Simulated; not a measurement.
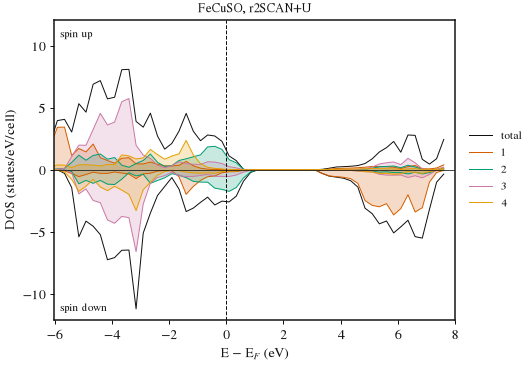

Density of states. Energies are counted from the Fermi level. The partial curves are projected on Löwdin-orthogonalised atomic shells. Spin-down states are drawn negative.

System: FeCuSO, space group P4/nmm (No. 129), 8 atoms in the cell.

DFT with r2SCAN, PAW plane waves, Ueff = 4.92 eV on Cu d; Ueff = 5.99 eV on Fe d; Ueff = 3.65 eV on O p, spin-polarised, 6×6×3 k mesh, 500 eV cutoff, Fermi-Dirac smearing of 0.1 eV.

### Assign each number in the legend. The candidates: Cu, Fe, O, S.

1 is Fe; 2 is S; 3 is Cu; 4 is O.

### What is the density of states at the Fermi level?

It is a metal. The density of states at the Fermi level is about 4.3 per eV and cell (mean within 0.25 eV), or 0.53 per atom.

This magnetic state lies 12 meV an atom above the lowest one found.

Cost: the run behind this (8 atoms in its input) took 14 min on one thread (processor not recorded). The program was a development build.
